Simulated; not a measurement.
# The interstitial B_i (void) in SiO2 (P3_121) at charge −1

Aim: the structure, spin and electronic states of B_i (void) in SiO2 (P3_121) with charge −1. The model is a cell of 72 host atoms with 1 B put in.

Main program and level: unnamed code; plane-wave PAW DFT, r2SCAN; relaxation and single points of a defect supercell at fixed charge in a uniform background.

## Step 1: The starting structure

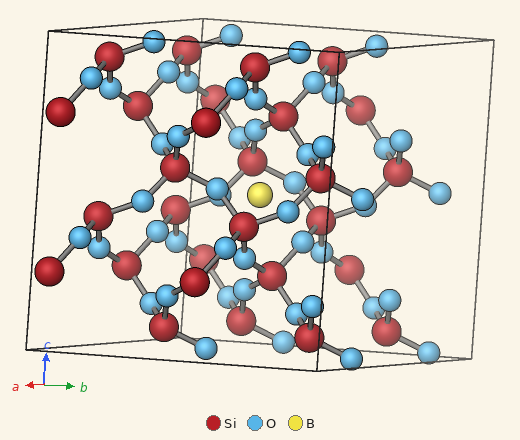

The starting structure, seen from a free direction (silicon red, oxygen blue, boron yellow). Some periodic images of atoms are drawn too.

The cell holds 73 atoms: 24 Si, 48 O and 1 B. Its edges and angles: a = 9.842 Å, b = 9.842 Å, c = 10.833 Å, α = 90.0°, β = 90.0°, γ = 120.0°. It derives from SiO2 (space group P3_121). Nearest the centre at fractional (1.000, 0.173, 0.083): B73 at 0.00 Å, O54 at 2.26 Å, O6 at 2.26 Å, O59 at 2.27 Å, O7 at 2.27 Å, O13 at 2.39 Å, O44 at 2.39 Å, Si1 at 2.47 Å. The cell carries charge −1.

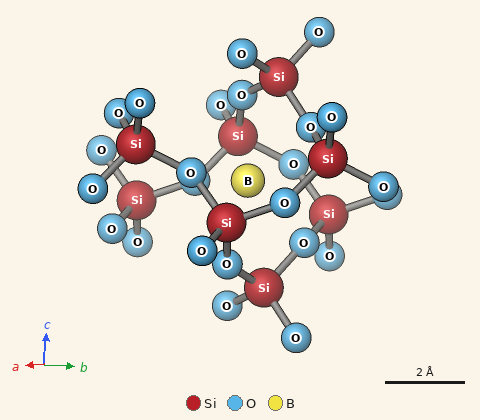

The atoms within 5 Å of the centre.

Coordinates:

```xyz
73
Lattice="9.8422 0.0000 0.0000 -4.9211 8.5236 0.0000 0.0000 0.0000 10.8331" Properties=species:S:1:pos:R:3 pbc="T T T"
Si    1.3066    2.2631    0.0000
Si   -1.1539    1.9987    3.6110
Si    2.3079    0.0000    1.8055
O     0.3072    1.7610    4.2497
O     0.7818    3.6474    0.6387
O    -1.0891    3.1152    2.4442
O     1.3715    1.1466    1.1668
O     3.2424    0.6144    2.9723
O     2.7678    2.5008    4.7778
Si    1.3066    2.2631    5.4165
Si   -1.1539    1.9987    9.0276
Si    2.3079    0.0000    7.2220
O     0.3072    1.7610    9.6663
O     0.7818    3.6474    6.0552
O    -1.0891    3.1152    7.8608
O     1.3715    1.1466    6.5833
O     3.2424    0.6144    8.3889
O     2.7678    2.5008   10.1944
Si   -1.1539    6.5249    0.0000
Si   -3.6145    6.2605    3.6110
Si   -0.1527    4.2618    1.8055
O    -2.1533    6.0228    4.2497
O    -1.6787    7.9092    0.6387
O    -3.5496    7.3770    2.4442
O    -1.0891    5.4084    1.1668
O     0.7818    4.8762    2.9723
O     0.3072    6.7626    4.7778
Si   -1.1539    6.5249    5.4165
Si   -3.6145    6.2605    9.0276
Si   -0.1527    4.2618    7.2220
O    -2.1533    6.0228    9.6663
O    -1.6787    7.9092    6.0552
O    -3.5496    7.3770    7.8608
O    -1.0891    5.4084    6.5833
O     0.7818    4.8762    8.3889
O     0.3072    6.7626   10.1944
Si    6.2277    2.2631    0.0000
Si    3.7672    1.9987    3.6110
Si    7.2290    0.0000    1.8055
O     5.2283    1.7610    4.2497
O     5.7029    3.6474    0.6387
O     3.8320    3.1152    2.4442
O     6.2926    1.1466    1.1668
O     8.1635    0.6144    2.9723
O     7.6889    2.5008    4.7778
Si    6.2277    2.2631    5.4165
Si    3.7672    1.9987    9.0276
Si    7.2290    0.0000    7.2220
O     5.2283    1.7610    9.6663
O     5.7029    3.6474    6.0552
O     3.8320    3.1152    7.8608
O     6.2926    1.1466    6.5833
O     8.1635    0.6144    8.3889
O     7.6889    2.5008   10.1944
Si    3.7672    6.5249    0.0000
Si    1.3066    6.2605    3.6110
Si    4.7684    4.2618    1.8055
O     2.7678    6.0228    4.2497
O     3.2424    7.9092    0.6387
O     1.3715    7.3770    2.4442
O     3.8320    5.4084    1.1668
O     5.7029    4.8762    2.9723
O     5.2283    6.7626    4.7778
Si    3.7672    6.5249    5.4165
Si    1.3066    6.2605    9.0276
Si    4.7684    4.2618    7.2220
O     2.7678    6.0228    9.6663
O     3.2424    7.9092    6.0552
O     1.3715    7.3770    7.8608
O     3.8320    5.4084    6.5833
O     5.7029    4.8762    8.3889
O     5.2283    6.7626   10.1944
B     8.9886    1.4785    0.9028
```

Known beforehand: the electronic dielectric constant, (2.49, 2.49, 2.52), and the static one, (4.64, 4.64, 4.86), computed on the host (DFPT, PBEsol, on the r2SCAN cell), and a cell off the functional's own equilibrium shifts the ionic part.

The cell's shortest repeat is 9.8 Å.

## Step 2: Geometry, r2SCAN

Each atom starts 0.05 Å or so off its site in a random direction: a symmetric start keeps its symmetry, and would miss off-centre moves and Jahn–Teller distortions. Forces are taken at one point at (¼, ¼, ¼). The cell holds 1 electron more than the neutral one, with a uniform background that keeps it neutral on the whole.

The input, qm1.relax/input.yaml:

```yaml
crystal:
  lattice:
    - [4.92110207, 0.0, 0.0]
    - [-2.46055103, 4.2617994, 0.0]
    - [0.0, 0.0, 5.41653476]
  atoms:
    - { symbol: Si, position: [0.53102872, 0.53102872, 0.0] }
    - { symbol: Si, position: [0.0, 0.46897128, 0.66666667] }
    - { symbol: Si, position: [0.46897128, 0.0, 0.33333333] }
    - { symbol: O, position: [0.26903805, 0.413213, 0.78458424] }
    - { symbol: O, position: [0.586787, 0.85582505, 0.11791757] }
    - { symbol: O, position: [0.14417495, 0.73096195, 0.4512509] }
    - { symbol: O, position: [0.413213, 0.26903805, 0.21541576] }
    - { symbol: O, position: [0.73096195, 0.14417495, 0.5487491] }
    - { symbol: O, position: [0.85582505, 0.586787, 0.88208243] }
  supercell: [2, 2, 2]
  defects:
    - { interstitial: { symbol: B, position: [1.0, 0.173454, 0.083333] } }
total_charge: -1
basis:
  ecutwfc: 500
  xc_grid: 2
hamiltonian:
  xc: r2scan
  pseudopotentials: { kind: paw, paw: { folder: soft_1 } }
kpoints:
  mp_grid: { grid: [1, 1, 1], shift: [0.25, 0.25, 0.25] }
scf:
  occupations: { method: fixed }
  max_iter: 80
output:
  forces: true
  charged_corrections: { epsilon: [2.49, 2.49, 2.52], static_epsilon: [4.64, 4.64, 4.86] }
relax:
  f_tol: 0.02
  max_steps: 80
  random_displacement: { amplitude: 0.05, seed: 3675 }
checkpoint:
  write: "../qm1.relax.run"
  compress: false
  write_wavefunctions: true
  write_every: 100000
```

Started as:

```bash
$ dft run input.yaml --threads 4 --pin off --max-ram 15073MiB --backend cpu --events-out ev --progress --plain --runs-dir out
```

Numbers of over 12 decimals in the logs are rounded to 6 here.

Log:

```text
[... repeated set-up lines and file paths are left out, and long positions are rounded to six places ...]
Engine: dft, aarch64-unknown-linux-gnu
Pseudopotentials: kind: paw
Pseudopotential: Si, paw, valence charge 4, recommended cutoff 500 eV (meta_gga), soft_1/Si.paw
Pseudopotential: O, paw, valence charge 6, recommended cutoff 500 eV (meta_gga), soft_1/O.paw
Pseudopotential: B, paw, valence charge 3, recommended cutoff 500 eV (meta_gga), soft_1/B.paw
Functional definition: r2SCAN
  parameter k0 = 0.174
  parameter k1 = 0.065
  parameter a1 = 4.9479
  exchange = r2scan_x(k0 = k0, k1 = k1, a1 = a1)
  correlation = r2scan_c
Crystal: 73 atoms, lattice volume = 908.797 Å³
Basis set: ecut = 500 eV, 23025 PW (Γ), exchange–correlation on 144×144×160 points (8 copies of the dense FFT grid, shifted against one another)
Bands: 267, of which v1, the nominal top of the filled ones, is band 194 counted from 1 (193 counted from 0)
Symmetry: 1 space group operations
k-points: 1
Non-local potential: Si, projectors of the file, l = 0: 2, l = 1: 2, l = 2: 1
Non-local potential: O, projectors of the file, l = 0: 2, l = 1: 2, l = 2: 1
Non-local potential: B, projectors of the file, l = 0: 2, l = 1: 2, l = 2: 1
PAW form: soft (Blöchl's): semilocal exchange-correlation on the pseudo side does not see the compensation charge
PAW frozen core: Si, regenerated for the run's functional (the file was generated under x = pbe(κ = 0.804, μ = 0.219515), c = pbe(β = 0.066725))
PAW frozen core: O, regenerated for the run's functional (the file was generated under x = pbe(κ = 0.804, μ = 0.219515), c = pbe(β = 0.066725))
PAW frozen core: B, regenerated for the run's functional (the file was generated under x = pbe(κ = 0.804, μ = 0.219515), c = pbe(β = 0.066725))
PAW one-centre angular grid: Si, 302 points (default); XC on 160 Gauss nodes
PAW one-centre angular grid: O, 302 points (default); XC on 160 Gauss nodes
PAW one-centre angular grid: B, 302 points (default); XC on 223 of its mesh's 2233 points in the sphere
Initial density: superposition of atomic densities (chi_scale 0.1, normalization cell, long waves kept (reshape's long-wave potential 0.21 eV rms))
Initial wavefunctions: pseudopotential atomic-orbital guess
Functional: x = r2scan, c = r2scan; τ floored in thin density (d = 2e-4 eV/Å³)
SCF iter   1: F=—  HF=-42885.443631 eV  |F-HF|=—  |Δ(HF+E_count)|=         —  Δρ=1.26e-1  dr2=1.39e2  dr2_τ=1.58e1  ethr=3.10e-3  ⟨swp⟩=5.0  Hψ=869  notcnv=0  defer=71
preconditioner: auto → Resta (q_TF=auto, 2.367 Å⁻¹)  ε∞=3.0  [insulator: Δε(μ)=1.008 eV  Ē_g=15.007 eV  n_scr=212 (ndim 8)  ℏωp=21.0 eV  f_vac=0.003  ε∞_Penn≈3.0]
SCF iter   2: F=—  HF=-42854.898802 eV  |F-HF|=—  |Δ(HF+E_count)|=    3.05e1  Δρ=4.41e-2  dr2=1.13e1  dr2_τ=2.55e0  ethr=3.10e-3  ⟨swp⟩=3.0  Hψ=627  notcnv=0  defer=67
SCF iter   3: F=—  HF=-42858.151917 eV  |F-HF|=—  |Δ(HF+E_count)|=    3.25e0  Δρ=2.43e-2  dr2=8.34e0  dr2_τ=2.75e-1  ethr=2.91e-3  ⟨swp⟩=3.0  Hψ=283  notcnv=0  defer=71
SCF iter   4: F=—  HF=-42858.690870 eV  |F-HF|=—  |Δ(HF+E_count)|=   5.39e-1  Δρ=1.71e-2  dr2=4.94e0  dr2_τ=1.86e-1  ethr=2.15e-3  ⟨swp⟩=3.0  Hψ=282  notcnv=0  defer=71
SCF iter   5: F=—  HF=-42858.313922 eV  |F-HF|=—  |Δ(HF+E_count)|=   3.77e-1  Δρ=7.67e-3  dr2=1.86e0  dr2_τ=2.49e-2  ethr=1.27e-3  ⟨swp⟩=2.0  Hψ=280  notcnv=0  defer=70
SCF iter   6: F=—  HF=-42858.091820 eV  |F-HF|=—  |Δ(HF+E_count)|=   2.22e-1  Δρ=1.57e-3  dr2=5.82e-2  dr2_τ=1.14e-3  ethr=4.79e-4  ⟨swp⟩=3.0  Hψ=281  notcnv=0  defer=71
SCF iter   7: F=—  HF=-42858.090881 eV  |F-HF|=—  |Δ(HF+E_count)|=   9.39e-4  Δρ=1.18e-3  dr2=1.62e-2  dr2_τ=9.07e-4  ethr=1.50e-5  ⟨swp⟩=3.0  Hψ=350  notcnv=0  defer=71
SCF iter   8: F=—  HF=-42858.090774 eV  |F-HF|=—  |Δ(HF+E_count)|=   1.07e-4  Δρ=9.11e-4  dr2=2.16e-2  dr2_τ=4.30e-4  ethr=4.19e-6  ⟨swp⟩=3.0  Hψ=340  notcnv=0  defer=71
SCF iter   9: F=—  HF=-42858.089806 eV  |F-HF|=—  |Δ(HF+E_count)|=   9.68e-4  Δρ=4.36e-4  dr2=4.37e-3  dr2_τ=1.79e-5  ethr=4.19e-6  ⟨swp⟩=2.0  Hψ=204  notcnv=0  defer=71
SCF iter  10: F=—  HF=-42858.090385 eV  |F-HF|=—  |Δ(HF+E_count)|=   5.79e-4  Δρ=1.60e-4  dr2=7.12e-4  dr2_τ=2.41e-5  ethr=1.13e-6  ⟨swp⟩=2.0  Hψ=269  notcnv=0  defer=71
SCF iter  11: F=—  HF=-42858.090348 eV  |F-HF|=—  |Δ(HF+E_count)|=   3.76e-5  Δρ=7.19e-5  dr2=9.03e-5  dr2_τ=1.04e-6  ethr=1.84e-7  ⟨swp⟩=2.0  Hψ=201  notcnv=0  defer=71
SCF iter  12: F=—  HF=-42858.090338 eV  |F-HF|=—  |Δ(HF+E_count)|=   1.02e-5  Δρ=2.82e-5  dr2=1.60e-5  dr2_τ=2.06e-7  ethr=2.33e-8  ⟨swp⟩=3.0  Hψ=347  notcnv=0  defer=71
SCF iter  13: F=-42858.090335 eV  HF=-42858.090336 eV  |F-HF|=1.91e-7  |Δ(HF+E_count)|=   1.93e-6  Δρ=6.08e-6  dr2=3.84e-7  dr2_τ=2.51e-8  ethr=2.58e-9  ⟨swp⟩=4.0  Hψ=798  notcnv=0
SCF 1 converged in 13 iterations: F = -42858.090335 eV  dr2 = 3.84e-7
  greatest PAW one-centre occupation: 0.883 electrons in one spin orbital (limit 2), on the O atom at site 58 (counted from 0), in its partial waves of l = 0
relax step   1: F+E_penalty+E_count = -42858.09033540 eV  Δ(F+E_penalty+E_count) = +0.000e0 eV  max|allowed force component| = 4.849e0 eV/Å  Δτ_max = 0.0000 Å  (13 SCF iters, dr2 threshold 1.00e-5 eV, accepted)
[... the SCF cycles and remarks between the steps are left out from here to the last step ...]
relax step   2: F+E_penalty+E_count = -42860.96345172 eV  Δ(F+E_penalty+E_count) = -2.873e0 eV  max|allowed force component| = 4.393e0 eV/Å  Δτ_max = 0.1195 Å  (7 SCF iters, dr2 threshold 1.00e-4 eV, accepted)
relax step   3: F+E_penalty+E_count = -42864.32024212 eV  Δ(F+E_penalty+E_count) = -3.357e0 eV  max|allowed force component| = 2.456e0 eV/Å  Δτ_max = 0.1948 Å  (7 SCF iters, dr2 threshold 1.00e-4 eV, accepted)
relax step   4: F+E_penalty+E_count = -42865.59401753 eV  Δ(F+E_penalty+E_count) = -1.274e0 eV  max|allowed force component| = 8.988e-1 eV/Å  Δτ_max = 0.1785 Å  (7 SCF iters, dr2 threshold 1.00e-4 eV, accepted)
relax step   5: F+E_penalty+E_count = -42865.69056232 eV  Δ(F+E_penalty+E_count) = -9.654e-2 eV  max|allowed force component| = 9.421e-1 eV/Å  Δτ_max = 0.2000 Å  (7 SCF iters, dr2 threshold 1.00e-4 eV, accepted)
relax step   6: F+E_penalty+E_count = -42865.84384521 eV  Δ(F+E_penalty+E_count) = -1.533e-1 eV  max|allowed force component| = 2.165e-1 eV/Å  Δτ_max = 0.1013 Å  (6 SCF iters, dr2 threshold 1.00e-4 eV, accepted)
relax step   7: F+E_penalty+E_count = -42865.85560848 eV  Δ(F+E_penalty+E_count) = -1.176e-2 eV  max|allowed force component| = 1.063e-1 eV/Å  Δτ_max = 0.0311 Å  (6 SCF iters, dr2 threshold 2.93e-6 eV, accepted)
[...]
relax step  12: F+E_penalty+E_count = -42865.79447644 eV  Δ(F+E_penalty+E_count) = +1.095e-1 eV  max|allowed force component| = 1.457e0 eV/Å  Δτ_max = 0.1944 Å  (6 SCF iters, dr2 threshold 4.30e-5 eV, rejected (line search))
relax step  13: F+E_penalty+E_count = -42865.95966895 eV  Δ(F+E_penalty+E_count) = -5.567e-2 eV  max|allowed force component| = 3.271e-1 eV/Å  Δτ_max = 0.0972 Å  (9 SCF iters, accepted)
relax step  14: F+E_penalty+E_count = -42865.96031533 eV  Δ(F+E_penalty+E_count) = -6.464e-4 eV  max|allowed force component| = 5.036e-1 eV/Å  Δτ_max = 0.0905 Å  (6 SCF iters, dr2 threshold 1.00e-4 eV, accepted)
relax step  15: F+E_penalty+E_count = -42865.98184074 eV  Δ(F+E_penalty+E_count) = -2.153e-2 eV  max|allowed force component| = 2.036e-1 eV/Å  Δτ_max = 0.0764 Å  (6 SCF iters, dr2 threshold 1.00e-4 eV, accepted)
relax step  16: F+E_penalty+E_count = -42865.93049237 eV  Δ(F+E_penalty+E_count) = +5.135e-2 eV  max|allowed force component| = 7.525e-1 eV/Å  Δτ_max = 0.1477 Å  (7 SCF iters, dr2 threshold 6.78e-6 eV, rejected (line search))
relax step  17: F+E_penalty+E_count = -42865.98976278 eV  Δ(F+E_penalty+E_count) = -7.922e-3 eV  max|allowed force component| = 1.311e-1 eV/Å  Δτ_max = 0.0407 Å  (9 SCF iters, accepted)
relax step  18: F+E_penalty+E_count = -42865.99216115 eV  Δ(F+E_penalty+E_count) = -2.398e-3 eV  max|allowed force component| = 7.178e-2 eV/Å  Δτ_max = 0.0176 Å  (6 SCF iters, dr2 threshold 2.81e-6 eV, accepted)
relax step  19: F+E_penalty+E_count = -42865.99238739 eV  Δ(F+E_penalty+E_count) = -2.262e-4 eV  max|allowed force component| = 1.298e-1 eV/Å  Δτ_max = 0.0151 Å  (6 SCF iters, dr2 threshold 1.55e-6 eV, accepted)
relax step  20: F+E_penalty+E_count = -42865.99373246 eV  Δ(F+E_penalty+E_count) = -1.345e-3 eV  max|allowed force component| = 2.985e-2 eV/Å  Δτ_max = 0.0101 Å  (5 SCF iters, dr2 threshold 5.05e-6 eV, accepted)
SCF iter   1: F=—  HF=-42865.993061 eV  |F-HF|=—  |Δ(HF+E_count)|=         —  Δρ=1.36e-4  dr2=1.19e-4  dr2_τ=5.93e-4  ethr=1.61e-7  ⟨swp⟩=5.0  Hψ=532  notcnv=0  defer=71
SCF iter   2: F=—  HF=-42865.993087 eV  |F-HF|=—  |Δ(HF+E_count)|=   2.56e-5  Δρ=7.23e-5  dr2=3.15e-5  dr2_τ=1.29e-6  ethr=3.06e-8  ⟨swp⟩=2.0  Hψ=469  notcnv=0  defer=71
SCF iter   3: F=—  HF=-42865.993829 eV  |F-HF|=—  |Δ(HF+E_count)|=   7.42e-4  Δρ=2.47e-5  dr2=3.52e-6  dr2_τ=6.55e-7  ethr=8.13e-9  ⟨swp⟩=2.0  Hψ=394  notcnv=0  defer=67
SCF iter   4: F=—  HF=-42865.993829 eV  |F-HF|=—  |Δ(HF+E_count)|=   2.11e-7  Δρ=6.73e-6  dr2=2.39e-7  dr2_τ=2.54e-8  ethr=9.07e-10  ⟨swp⟩=2.0  Hψ=394  notcnv=0  defer=67
SCF iter   5: F=-42865.993829 eV  HF=-42865.993829 eV  |F-HF|=1.46e-9  |Δ(HF+E_count)|=   1.09e-7  Δρ=1.83e-6  dr2=2.84e-8  dr2_τ=3.54e-9  ethr=2.58e-11  ⟨swp⟩=5.0  Hψ=978  notcnv=0
SCF 21 converged in 5 iterations: F = -42865.993829 eV  dr2 = 2.84e-8
relax step  21: F+E_penalty+E_count = -42865.99382877 eV  Δ(F+E_penalty+E_count) = -9.631e-5 eV  max|allowed force component| = 1.389e-2 eV/Å  Δτ_max = 0.0029 Å  (5 SCF iters, accepted)
NSCF: frozen V_eff on 1 k-points
the band table was solved once a step of the walk had ended and its energy, with any forces and stress, was formed, with the checks that follow a solve (1429 applications of the Hamiltonian). They found nothing against the state; [...]
iter 1 solved again at ethr=7.33e-12 eV; its pass at ethr=3.10e-3 eV (dr2=2.84e-8 eV) is discarded
SCF iter   1: F=—  HF=-42865.993829 eV  |F-HF|=—  |Δ(HF+E_count)|=         —  Δρ=1.83e-6  dr2=2.84e-8  dr2_τ=3.54e-9  ethr=7.33e-12  ⟨swp⟩=1.0  Hψ=745  notcnv=0
SCF iter   2: F=-42865.993829 eV  HF=-42865.993829 eV  |F-HF|=4.68e-9  |Δ(HF+E_count)|=   3.86e-9  Δρ=8.92e-7  dr2=8.26e-9  dr2_τ=4.87e-10  ethr=7.32e-12  ⟨swp⟩=4.0  Hψ=760  notcnv=0
SCF 22 converged in 2 iterations: F = -42865.993829 eV  dr2 = 8.26e-9
NSCF: frozen V_eff on 1 k-points
the band table was solved once a step of the walk had ended and its energy, with any forces and stress, was formed, with the checks that follow a solve (935 applications of the Hamiltonian). They found nothing against the state; [...]
SCF converged after 2 iterations
Free energy (F): -42865.993829 eV
Harris-Foulkes:  -42865.993829 eV  (|F-HF|=4.68e-9)
Internal energy: -42865.993829 eV  (E = F + TS)
E sigma→0 (E₀):  -42865.993829 eV
Fermi energy:    5.410445 eV
--- Per-component energies (eV) ---
  E_band       = -1870.678073
  E_kinetic    = 9459.333999
  E_local      = -23342.921218  (includes V_loc(G=0)·N_el)
  E_nonlocal   = 3002.274006
  E_hartree    = 8584.021019
  E_xc         = -4762.429624
  E_vxc        = -6276.762290  (∫ρ·V_xc dr)
  E_paw        = -20483.163825  (= ΣΔE_a)
  E_vpaw       = -2271.710158  (= ΣTr[D̂ρ^β])
  E_aug_tail   = 0.013584  (compensation charges beyond the density's cutoff)
  E_vtau       = 391.051724  (kinetic-family band-sum trace: ∫τ·v_τ [+ j·A + Jᵃ·Aᵃ] dr)
  E_ewald      = -15319.735759
  E_core_change = -3.386011  (= ΣΔE_core)
  E_smearing   = -0.000000  (= −TS)
  E_closure    = 0.000000  (closes the sum)
  E_deformation_potential = -11.999900  (in the stress; not in F)
  Σ components = -42865.993829   (vs F -42865.993829, Δ=0.00e0)
--- Forces (eV/Å), atoms counted from 1 ---
  atom   1  Si     0.00381259     0.00054265    -0.00323318
  atom   2  Si    -0.00447055     0.00054607    -0.00019989
  [... 2 atoms left out ...]
  atom   5  O     -0.00297704     0.00044453     0.00182189
  atom   6  O     -0.00431645     0.00113281     0.00218585
  atom   7  O     -0.00045719    -0.00696295     0.00010824
  [... 5 atoms left out ...]
  atom  13  O     -0.00275527    -0.00164350     0.00148330
  [... 25 atoms left out ...]
  atom  39  Si    -0.00409751     0.00861985    -0.00212995
  [... 4 atoms left out ...]
  atom  44  O      0.00150530    -0.00200709     0.00245896
  [... 9 atoms left out ...]
  atom  54  O     -0.00271095    -0.00130673     0.00312299
  [... 4 atoms left out ...]
  atom  59  O      0.00055503     0.00978739     0.00655549
  [... 13 atoms left out ...]
  atom  73  B      0.01386192     0.00407824    -0.00360837
  max |Σ_I F_I| component: 1.94e-3 eV/Å
--- Charged-cell corrections in eV (Makov–Payne, q = -1.000 e, ε = [4.640, 4.640, 4.860]) ---
  F (periodic)     = -42865.993829  (uncorrected; the corrections below are reported, never added to it)
  E_corr1          = +0.447975  (monopole, q²α_M/2ε̄L, of the cell on which ε is isotropic)
  F Makov-Payne    = -42865.545854  (F + E_corr1; no measured alignment; for a localised charge, not one spread in a band: unchecked)
  no potential alignment in this run, which stands beside a crystal: run the host's input off dft write-host-input, and read the two finished runs by dft place-levels (neither reads a slab, a wire or a sheet, whose cell leaves a vacuum)
--- Band table (eV) ---
  k-point 0: bands = ["-18.5947", "-18.0943", "-18.0140", "-17.9747", [... 259 left out ...] "15.0291", "15.0605", "15.1293", "15.1562"]
--- Relaxed structure (21 steps of the walk, 19 accepted, 0 SCFs on fresh bases) ---
  F+E_penalty+E_count = -42865.99382877 eV   max|allowed force component| = 1.389e-2 eV/Å
  atoms:
    - { symbol: Si, position: [0.224390, 0.262097, 0.011151] }
    - { symbol: Si, position: [0.001463, 0.237664, 0.347643] }
    [... 2 atoms left out ...]
    - { symbol: O, position: [0.331109, 0.448628, 0.065126] }
    - { symbol: O, position: [0.084129, 0.347718, 0.216441] }
    - { symbol: O, position: [0.208965, 0.129673, 0.117240] }
    [... 5 atoms left out ...]
    - { symbol: O, position: [0.141328, 0.228258, 0.870576] }
    [... 25 atoms left out ...]
    - { symbol: Si, position: [0.790038, 0.040178, 0.156635] }
    [... 4 atoms left out ...]
    - { symbol: O, position: [0.854250, 0.075030, 0.307283] }
    [... 9 atoms left out ...]
    - { symbol: O, position: [0.916884, 0.302613, 0.926594] }
    [... 4 atoms left out ...]
    - { symbol: O, position: [0.797474, 0.925528, 0.047912] }
    [... 13 atoms left out ...]
    - { symbol: B, position: [0.023201, 0.219595, 0.108553] }
```

Wall time 6.3 min (4 threads of Arm Neoverse V2, shared host); peak memory 2.1 GiB.

(Part 1 of 2 ends here.)

[Logs are printed without paths, hosts, clocks, repeated set-up lines and the standing remarks that a program may print on its own settings, such as how far it seeks lower states.]

[Hosts, paths, dates, database ids (printed as entryN), source tags and the programs' standing remarks are cut or masked in the printed files.]

[A defect's name tells the site on which it was built; relaxed atoms can leave that site.]

[For some hosts the program warned that the k-mesh of the response run may be too coarse for force constants and the static dielectric constant; such warnings are not shown here.]
